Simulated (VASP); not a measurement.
# Which axis? Three views of VSb₂

VSb₂ (space group I4/mcm, No. 140); a = 6.564 Å and c = 5.658 Å. This is the relaxed structure, by PBEsol+U in VASP.

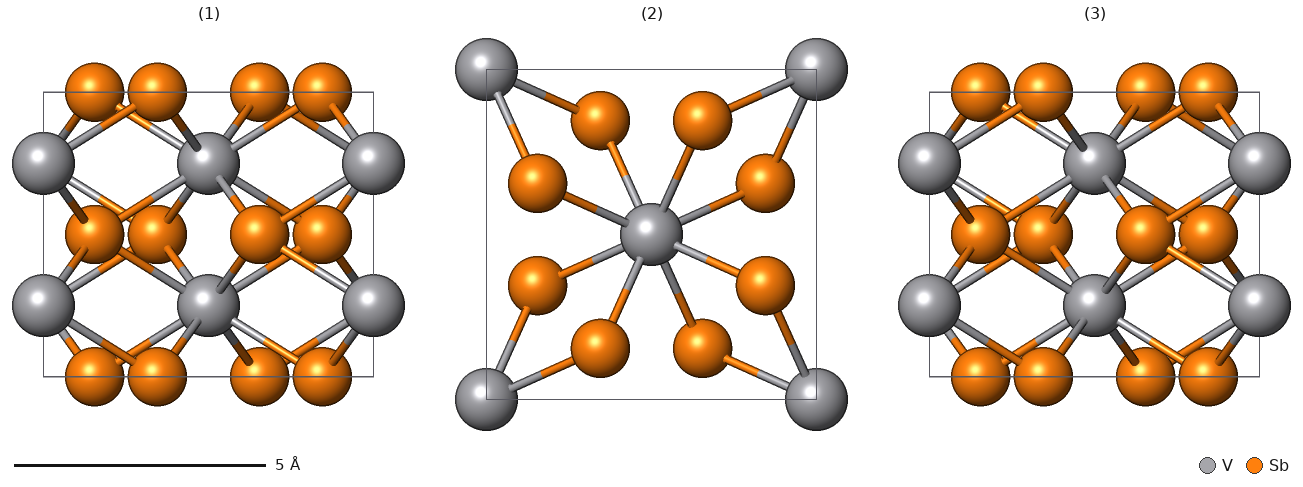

**Which panel looks down c?** Panel (2). Down c the outline of a tetragonal cell is a square, 6.56 Å on a side. The other two show rectangles of 6.56 by 5.66 Å.

Atoms that lie behind one another merge in such a view: the 22 balls drawn show at 18 places down a, 18 places down b and 13 places down c.

The run (VASP, cell relaxation, PBEsol+U, spin-polarised, VSb2, 6 atoms, k-mesh 8×8×8, cutoff 450 eV) took 6.7 min on 4 MPI ranks of Intel Xeon 6975P-C (Granite Rapids), shared host.
